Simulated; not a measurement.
**Si2N (sextet): inputs that go wrong**

2 inputs are run for Si2N (sextet) as typed; the log has to tell whether the result can be used and what must change.

Program: an electronic-structure code, Gaussian basis. Level of theory: the settings change from run to run. These are calculated values, not measurements.

22 further runs of the same task are left out: 1 for a known fault of the program, 10 that didn't finish, 11 set aside as unsound or not needed. Runs told in other sessions of the task aren't counted.

## Step 1: What is computed

The geometry is a PBE0/def2-TZVP stationary point (not a proven minimum) of the parent state, kept for this charge and spin.

3 atoms, charge 0, spin multiplicity 6.

Atoms are counted from 1 here; the program's logs count them from 0.

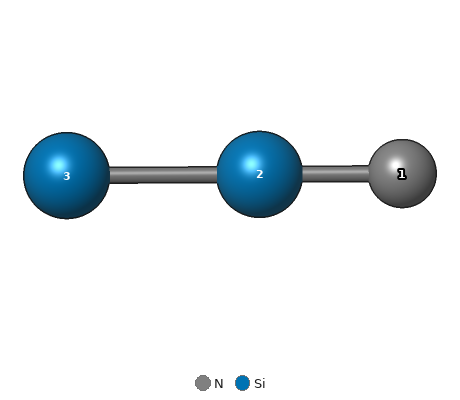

The structure; nitrogen grey, silicon blue; atoms are numbered from 1 in the order of the file.

## Step 2: Attempt 1

Contents of in.yaml:

```yaml
crystal:
  periodic: [false, false, false]
  atoms:
    - {symbol: N, position_ang: [0.000000, 0.000000, -1.854900]}
    - {symbol: Si, position_ang: [0.000000, 0.000000, -0.194400]}
    - {symbol: Si, position_ang: [0.000000, 0.000000, 2.049300]}
basis:
  gaussian: {orbitals: cc-pVDZ}
magnetization: {spin_polarized: false, initial_magnetization: 5}
correlation: {active_space: {window: {electrons: 7, orbitals: 7}, places: [1, 2]}}
scf: {lower_state_search: off}
```

Started as:

```bash
$ dft run in.yaml --threads 1 --pin off --events-out ev --progress --plain --max-ram 2393MiB
```

Standard output:

```text
Error: invalid value for `correlation.active_space`: name one of window, places and ras
```

Run time: 0.03 s. Hardware: 1 thread of Arm Neoverse V1, shared host.

Diagnosis: The run was refused. The active space is defined twice. To mend it, keep one definition.

## Step 3: Attempt 2

Contents of in.yaml:

```yaml
crystal:
  periodic: [false, false, false]
  atoms:
    - {symbol: N, position_ang: [0.000000, 0.000000, -1.854900]}
    - {symbol: Si, position_ang: [0.000000, 0.000000, -0.194400]}
    - {symbol: Si, position_ang: [0.000000, 0.000000, 2.049300]}
basis:
  gaussian: {orbitals: cc-pVDZ, point_charges: [{charge: 1.00, position_ang: [2.582, 0.257, -0.486]}]}
magnetization: {spin_polarized: false, initial_magnetization: 5}
correlation: {active_space: {window: {electrons: 2, orbitals: 1}}}
```

Same command.

Standard output:

```text
Functional definition: HF
  name "HF"
  cite "Fock, Z. Phys. 61, 126 (1930) doi:10.1007/BF01340294"
  parent pbe
  exchange = exact_x
  correlation = 0
506 factors; integrals over basis functions are off by at most 6.8e-4 eV
mean field evaluation 1: about -17196.9160 eV, gradient 1.8e1 eV
mean field evaluation 2: about -17196.9245 eV, gradient 1.8e1 eV
mean field evaluation 4: about -17199.1206 eV, gradient 4.3e0 eV
mean field evaluation 8: about -17199.7113 eV, gradient 1.5e0 eV
mean field evaluation 16: about -17200.0372 eV, gradient 4.4e-1 eV
mean field evaluation 32: about -17200.0433 eV, gradient 2.6e-1 eV
mean field evaluation 64: about -17199.2047 eV, gradient 1.4e-1 eV
mean field evaluation 96: about -17199.9778 eV, gradient 6.3e-1 eV
mean field evaluation 128: about -17199.1906 eV, gradient 1.6e0 eV
mean field evaluation 160: about -17199.8208 eV, gradient 5.1e-1 eV
mean field evaluation 192: about -17199.8170 eV, gradient 1.6e-1 eV
mean field evaluation 224: about -17200.0462 eV, gradient 1.2e-1 eV
mean field -17200.04641171 eV, -632.0900470201 hartree, gradient 2.9e-6 eV, S^2 8.750000; 14 other end points of the search recorded, 0 dependent functions left out
reference -17200.04641171 eV, -632.0900470201 hartree; 20, 15 occupied and 30, 35 virtual orbitals, 506 factors
Error: 2 electrons in 1 orbitals form no window around the highest filled level of the reference
```

It took 4.9 s on 1 thread of Arm Neoverse V1, shared host.

What is wrong: The run stopped with an error. The active window can't be built from these electrons and orbitals. To mend it, choose counts that fit the spin, the electrons and the basis.

## Step 4: How the runs ended

```
attempt                level                ended                                                               cause    time
      1  CASSCF(7,7)/cc-pVDZ              refused                                   the active space is defined twice  0.03 s
      2  CASSCF(2,1)/cc-pVDZ  stopped by an error  the active window can't be built from these electrons and orbitals   4.9 s
```

1 refused, 1 stopped by an error.
